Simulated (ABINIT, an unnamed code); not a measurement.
**CaSe (Fm-3m): G0W0 on several meshes in ABINIT**

Aim: the GW shift of CaSe (Fm-3m) against the k mesh.

Program: ABINIT 10.8.3. Level of theory: LDA and many-body steps on it, plane waves. Results are calculated unless marked as measured.

The database entry behind the starting cell differs from later determinations by our own check (0.1 to 0.3 % short, probably kX units), so it need not match the best structure at ambient conditions.

### 1. Starting point

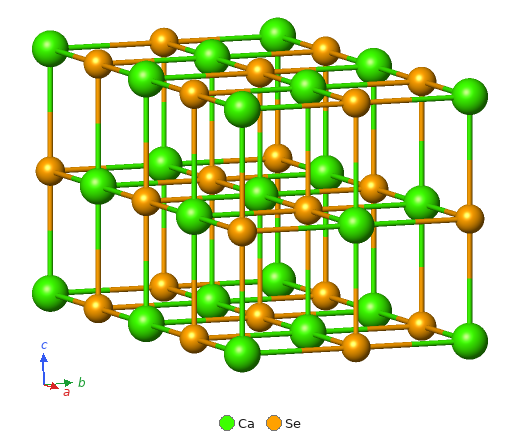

The cell as given, slightly off an axis (calcium green, selenium orange). 2×1×1 cells are drawn. This picture shows the conventional cell, with its axes. Some periodic images of atoms are drawn too.

The cell and positions come from the Crystallography Open Database and are kept as given unless a step says otherwise.

### 2. Empty states on the mesh, 4×4×4 mesh, 187 bands

This step: ABINIT 10.8.3; DFT, LDA, plane waves, norm-conserving pseudopotentials.

The sums over transitions need many empty states on a uniform mesh; this step solves for them.

File run.abi:

```
acell 3*1.0 Angstrom
rprim 
  -0.000000000000 2.956000000000 2.956000000000
  2.956000000000 -0.000000000000 2.956000000000
  2.956000000000 2.956000000000 -0.000000000000
ntypat 2
znucl 20 34
natom 2
typat 1 2
xred 
  0.000000000000 0.000000000000 0.000000000000
  0.500000000000 0.500000000000 0.500000000000
pp_dirpath "pseudos"
pseudos "Ca.upf, Se.upf"
ecut 48
ngkpt 4 4 4
nshiftk 1
shiftk 0 0 0
kptopt 1
chksymbreak 0
iscf -2
irdden 1
istwfk *1
nband 187
nbdbuf 16
tolwfr 1e-09
nstep 60
prtvol 0
indata_prefix "in"
outdata_prefix "out"
tmpdata_prefix "tmp"
```

On the command line:

```console
OMP_NUM_THREADS=1 mpirun -n 4 abinit run.abi > log
```

Numbers of over 12 decimals in the logs are rounded to 6 here.

Log:

```text
.Version 10.8.3 of ABINIT. v10.8.2 released Aug 2026.

 Symmetries : space group Fm -3 m (#225); Bravais cF (face-center cubic)
[... echo of the input left out ...]
== DATASET  1 ==================================================================
-   mpi_nproc: 4, omp_nthreads: 1 (-1 if OMP is not activated)

--- !DatasetInfo
iteration_state: {dtset: 1, }
dimensions: {natom: 2, nkpt: 8, mband: 187, nsppol: 1, nspinor: 1, nspden: 1, mpw: 5577, }
cutoff_energies: {ecut:  48.0, pawecutdg:  -1.0, }
[...]
4.09238    4.09238    4.09238    4.20734    4.20734    4.25523    4.25523    4.25947
   4.25947    4.25947    4.26679    4.27565    4.27565    4.27565    4.38182    4.57312
   4.57353    4.57641    4.65490
 prteigrs : prtvol=0 or 1, do not print more k-points.

== END DATASET(S) ==============================================================
================================================================================

 -outvars: echo values of variables after computation  --------
            nband         187
             nkpt           8
          spgroup         225
 [... the other variables as echoed above ...]

 Calculation completed.
```

It took 89 s on 4 MPI ranks of Arm Neoverse V1, shared host; peak memory 0.45 GiB.

Numbers from this step:

```
gap                                                           : 1.874 eV
k of the valence top                                          : 0, 0, 0
k of the conduction bottom                                    : 0.5, 0.5, 0
least direct gap                                              : 2.817 eV
k points computed                                             : 8
lowest point of the top converged band, above the valence top : 106.8624 eV
```

On this mesh the gap is 1.874 eV.

The density comes from a self-consistent run that is not shown.

### 3. Screening, 4×4×4 mesh, 79 bands, screening to 141.5 eV

The RPA dielectric matrix is built and inverted for each q.

This step: RPA screening on LDA, plane waves, norm-conserving pseudopotentials.

Edit run.abi of step 2 so:

```diff
@@ -20,10 +20,11 @@
 chksymbreak 0
-iscf -2
-irdden 1
 istwfk *1
-nband 187
-nbdbuf 16
-tolwfr 1e-09
-nstep 60
-prtvol 0
+occopt 1
+irdwfk 1
+optdriver 3
+nband 79
+ecuteps 5.2
+inclvkb 2
+awtr 1
+symchi 1
 indata_prefix "in"
```

Log:

```text
.Version 10.8.3 of ABINIT. v10.8.2 released Aug 2026.

 Symmetries : space group Fm -3 m (#225); Bravais cF (face-center cubic)
[... echo of the input left out ...]
== DATASET  1 ==================================================================
-   mpi_nproc: 4, omp_nthreads: 1 (-1 if OMP is not activated)

--- !DatasetInfo
iteration_state: {dtset: 1, }
dimensions: {natom: 2, nkpt: 8, mband: 79, nsppol: 1, nspinor: 1, nspden: 1, mpw: 5577, }
cutoff_energies: {ecut:  48.0, pawecutdg:  -1.0, }
electrons: {nelect:   3.40000000E+01, charge:   0.00000000E+00, occopt:   1.00000000E+00, tsmear:   1.00000000E-02, }

 SCREENING: Calculation of the susceptibility and dielectric matrices

 Based on a program developped by R.W. Godby, V. Olevano, G. Onida, and L. Reining.
 Incorporated in ABINIT by V. Olevano, G.-M. Rignanese, and M. Torrent.
.Using double precision arithmetic ; gwpc =  8

[... cell and pseudopotentials left out ...]
--------------------------------------------------------------------------------

 ==== K-mesh for the wavefunctions ====
 Number of points in the irreducible wedge :     8
[... list of points left out ...]
 Together with 48 symmetry operations and time-reversal symmetry
 yields    64 points in the full Brillouin Zone.

 ==== Q-mesh for the screening function ====
 Number of points in the irreducible wedge :     8
[... list of points left out ...]
 Together with 48 symmetry operations and time-reversal symmetry
 yields    64 points in the full Brillouin Zone.

 setmesh: FFT mesh size selected  =    36x   36x   36
          total number of points  =        46656

 vcoul_init : cutoff-mode = AUXILIARY_FUNCTION
 q-points for optical limit:   1
     1)      0.000010    0.000020    0.000030

- screening: taking advantage of time-reversal symmetry
- Maximum band index for partially occupied states nbvw = 17
- Remaining bands to be divided among processors   nbcw = 62
- Number of bands treated by each node ~15

 Number of electrons calculated from density =   34.0000; Expected =   34.0000
 average of density, n =  0.097530
 r_s =    1.3477
 omega_plasma =   30.1249 [eV]

 calculating chi0 at frequencies [eV] :
  1    0.000000E+00    0.000000E+00
  2    0.000000E+00    3.012487E+01

--------------------------------------------------------------------------------
  q-point number  1        q = ( 0.000000, 0.000000, 0.000000) [r.l.u.]
--------------------------------------------------------------------------------
[... chi0 elements left out ...]
 For q-point:  0.000010 0.000020 0.000030
  dielectric constant =   6.2736
  dielectric constant without local fields =   7.2961

  Average fulfillment of the sum rule on Im[epsilon] for q-point    1 :     37.39  [%]
[... wings left out ...]
  q-point number  2        q = ( 0.250000, 0.000000, 0.000000) [r.l.u.]
--------------------------------------------------------------------------------
[... chi0 elements left out ...]
  Average fulfillment of the sum rule on Im[epsilon] for q-point    2 :     43.71  [%]

 [... 6 further q-points ...]
```

Run time: 46 s. Hardware: 4 MPI ranks; peak memory 1.3 GiB; 3.1 min of CPU time.

Numbers from this step:

| Property | Result |
| --- | --- |
| ε∞ with local fields, on this mesh, along the program's q direction | 6.274 |
| the same without local fields | 7.296 |
| plasma frequency | 30.12 eV |
| plane waves in the screening matrix | 181 |

Local fields lower ε∞ by 14 %. On a Γ-centred mesh this coarse the value itself is usually too large, while a short band sum pulls it down.

### 4. 4×4×4

The self-energy is evaluated for the states that the input lists, and the levels follow from it, in one-shot runs by the linearised quasiparticle equation.

This step: G0W0 on LDA, plane waves, norm-conserving pseudopotentials.

Edit run.abi of step 3 so:

```diff
@@ -23,8 +23,17 @@
 irdwfk 1
-optdriver 3
+optdriver 4
 nband 79
+gwcalctyp 0
+ecutsigx 48
+symsigma 1
+nkptgw 2
+kptgw 
+  0.0000000000 0.0000000000 0.0000000000
+  0.5000000000 0.5000000000 0.0000000000
+bdgw 
+  15 21
+  16 19
 ecuteps 5.2
-inclvkb 2
-awtr 1
-symchi 1
+irdscr 1
+ppmodel 1
 indata_prefix "in"
```

Log:

```text
.Version 10.8.3 of ABINIT. v10.8.2 released Aug 2026.

 Symmetries : space group Fm -3 m (#225); Bravais cF (face-center cubic)
[... echo of the input left out ...]
== DATASET  1 ==================================================================
-   mpi_nproc: 4, omp_nthreads: 1 (-1 if OMP is not activated)

--- !DatasetInfo
iteration_state: {dtset: 1, }
dimensions: {natom: 2, nkpt: 8, mband: 79, nsppol: 1, nspinor: 1, nspden: 1, mpw: 5577, }
cutoff_energies: {ecut:  48.0, pawecutdg:  -1.0, }
electrons: {nelect:   3.40000000E+01, charge:   0.00000000E+00, occopt:   1.00000000E+00, tsmear:   1.00000000E-02, }

 SIGMA: Calculation of the GW corrections

 Based on a program developped by R.W. Godby, V. Olevano, G. Onida, and L. Reining.
 Incorporated in ABINIT by V. Olevano, G.-M. Rignanese, and M. Torrent.
.Using double precision arithmetic ; gwpc =  8

[... cell and pseudopotentials left out ...]
--------------------------------------------------------------------------------

 ==== K-mesh for the wavefunctions ====
 Number of points in the irreducible wedge :     8
[... list of points left out ...]
 Together with 48 symmetry operations and time-reversal symmetry
 yields    64 points in the full Brillouin Zone.

 ==== Q-mesh for screening function ====
 Number of points in the irreducible wedge :     8
[... list of points left out ...]
 Together with 48 symmetry operations and time-reversal symmetry
 yields    64 points in the full Brillouin Zone.

 vcoul_init : cutoff-mode = AUXILIARY_FUNCTION
 q-points for optical limit:   1
     1)      0.000010    0.000020    0.000030
 setmesh: FFT mesh size selected  =    50x   50x   50
          total number of points  =       125000

 Number of electrons calculated from density =   34.0000; Expected =   34.0000
 average of density, n =  0.097530
 r_s =    1.3477
 omega_plasma =   30.1249 [eV]

 === KS Band Gaps ===
  >>>> For spin  1
   Minimum direct gap =   2.8166 [eV], located at k-point      :   0.5000  0.5000  0.0000
   Fundamental gap    =   1.8738 [eV], Top of valence bands at :   0.0000  0.0000  0.0000
                                       Bottom of conduction at :   0.5000  0.5000  0.0000
 SIGMA fundamental parameters:
 PLASMON POLE MODEL  1
 number of plane-waves for SigmaX                 5577
 number of plane-waves for SigmaC and W            181
 number of plane-waves for wavefunctions          5577
 number of bands                                    79
 number of independent spin polarizations            1
 number of spinorial components                      1
 number of k-points in IBZ                           8
 number of q-points in IBZ                           8
 number of symmetry operations                      48
 number of k-points in BZ                           64
 number of q-points in BZ                           64
 number of frequencies for dSigma/dE                 9
 frequency step for dSigma/dE [eV]                0.25
 number of omega for Sigma on real axis              0
 max omega for Sigma on real axis  [eV]           0.00
 zcut for avoiding poles [eV]                     0.10

 EPSILON^-1 parameters (SCR file):
 dimension of the eps^-1 matrix on file            181
 dimension of the eps^-1 matrix used               181
 number of plane-waves for wavefunctions          5577
 number of bands                                    79
 number of q-points in IBZ                           8
 number of frequencies                               2
 number of real frequencies                          1
 number of imag frequencies                          1

 matrix elements of self-energy operator (all in [eV])

 Perturbative Calculation

--- !SelfEnergy_ee
iteration_state: {dtset: 1, }
kpoint     : [   0.000,    0.000,    0.000, ]
spin       : 1
KS_gap     :    3.093
QP_gap     :    4.250
Delta_QP_KS:    1.157
data: !SigmaeeData |
     Band     E0 <VxcDFT>   SigX SigC(E0)      Z dSigC/dE  Sig(E)    E-E0       E
       15   4.497 -14.498 -16.679   1.783   0.802  -0.247 -14.818  -0.320   4.177
       16   4.497 -14.498 -16.679   1.783   0.802  -0.247 -14.818  -0.320   4.177
       17   4.497 -14.498 -16.679   1.783   0.802  -0.247 -14.818  -0.320   4.177
       18   7.590 -11.006  -6.321  -3.669   0.824  -0.214 -10.169   0.837   8.427
       19   8.050 -12.301  -6.145  -4.269   0.810  -0.234 -10.772   1.529   9.579
       20   8.050 -12.301  -6.145  -4.269   0.810  -0.234 -10.772   1.529   9.579
       21   8.050 -12.301  -6.145  -4.269   0.810  -0.234 -10.772   1.529   9.579

--- !SelfEnergy_ee
iteration_state: {dtset: 1, }
kpoint     : [   0.500,    0.500,    0.000, ]
spin       : 1
KS_gap     :    2.817
QP_gap     :    4.361
Delta_QP_KS:    1.545
data: !SigmaeeData |
     Band     E0 <VxcDFT>   SigX SigC(E0)      Z dSigC/dE  Sig(E)    E-E0       E
       16   3.554 -13.651 -16.273   1.994   0.798  -0.253 -14.152  -0.501   3.053
       17   3.554 -13.651 -16.273   1.994   0.798  -0.253 -14.152  -0.501   3.053
       18   6.371 -10.383  -5.401  -3.709   0.820  -0.220  -9.339   1.044   7.415
       19   9.344 -10.420  -5.362  -4.016   0.821  -0.218  -9.564   0.855  10.199

== END DATASET(S) ==============================================================
================================================================================

 -outvars: echo values of variables after computation  --------
           etotal      0.0000000000E+00
            nband          79
             nkpt           8
          spgroup         225
 [... the other variables as echoed above ...]

 Calculation completed.
```

Elapsed: 8.8 s, on 4 MPI ranks; peak memory 1.1 GiB; 35 s of CPU time.

Numbers from this step:

* G0W0 gap on the points computed: 3.238 eV
* starting gap on the mesh: 1.874 eV
* k of the valence top: 0, 0, 0
* k of the conduction bottom: 0.5, 0.5, 0
* Z at the valence top: 0.802
* Z at the conduction bottom: 0.82
* least direct G0W0 gap on the computed points: 4.25 eV

The gap on the mesh goes from 1.87 eV to 3.24 eV, a correction of +1.36 eV.

### 5. Empty states on the mesh, 6×6×6 mesh, 85 bands

This step: DFT, LDA, plane waves, norm-conserving pseudopotentials.

Edit run.abi of step 4 so:

```diff
@@ -15,3 +15,3 @@
 ecut 48
-ngkpt 4 4 4
+ngkpt 6 6 6
 nshiftk 1
@@ -20,20 +20,10 @@
 chksymbreak 0
+iscf -2
+irdden 1
 istwfk *1
-occopt 1
-irdwfk 1
-optdriver 4
-nband 79
-gwcalctyp 0
-ecutsigx 48
-symsigma 1
-nkptgw 2
-kptgw 
-  0.0000000000 0.0000000000 0.0000000000
-  0.5000000000 0.5000000000 0.0000000000
-bdgw 
-  15 21
-  16 19
-ecuteps 5.2
-irdscr 1
-ppmodel 1
+nband 85
+nbdbuf 6
+tolwfr 1e-09
+nstep 60
+prtvol 0
 indata_prefix "in"
```

Log:

```text
.Version 10.8.3 of ABINIT. v10.8.2 released Aug 2026.

 Symmetries : space group Fm -3 m (#225); Bravais cF (face-center cubic)
[... echo of the input left out ...]
== DATASET  1 ==================================================================
-   mpi_nproc: 4, omp_nthreads: 1 (-1 if OMP is not activated)

--- !DatasetInfo
iteration_state: {dtset: 1, }
dimensions: {natom: 2, nkpt: 16, mband: 85, nsppol: 1, nspinor: 1, nspden: 1, mpw: 5577, }
cutoff_energies: {ecut:  48.0, pawecutdg:  -1.0, }
[...]
1.73668    1.73668    1.73668    1.76127    1.76127    1.84456    1.97371    1.97371
   1.97371    1.99168    1.99168    1.99168    2.34896    2.41270    2.41270    2.41270
   2.45142    2.45142    2.57258    2.57258    2.57260
 prteigrs : prtvol=0 or 1, do not print more k-points.

== END DATASET(S) ==============================================================
================================================================================

 -outvars: echo values of variables after computation  --------
            nband          85
             nkpt          16
          spgroup         225
 [... the other variables as echoed above ...]

 Calculation completed.
```

It took 50 s on 4 MPI ranks; peak memory 0.4 GiB.

Numbers from this step:

| Item | Value |
| --- | --- |
| gap | 1.874 eV |
| k of the valence top | 0, 0, 0 |
| k of the conduction bottom | 0.5, 0.5, 0 |
| least direct gap | 2.817 eV |
| k points computed | 16 |
| lowest point of the top converged band, above the valence top | 54.8089 eV |

On this mesh the gap is 1.874 eV.

(Part 1 of 2 ends here.)

[Paths, hosts, dates, memory and timing lines, banners, echoed tables and standing remarks are left out of the program output.]

[Logs are printed without paths, hosts, clocks, repeated set-up lines and the standing remarks that a program may print on its own settings, such as how far it seeks lower states.]

[Runs of the session that timed out or met a known fault of the program may be left out.]

[Hosts, paths, dates, database ids (printed as entryN), source tags and the programs' standing remarks are cut or masked in the printed files.]

[G0W0 gaps are taken among the corrected bands and points alone; a level outside them can change the order at an edge.]

[Where the unnamed code stands beside ABINIT at settings called matched, ABINIT's density can come from a denser mesh and the files from another edition; pairs whose starting gaps differed by over 0.03 eV were left out, so agreement reads better than it is.]
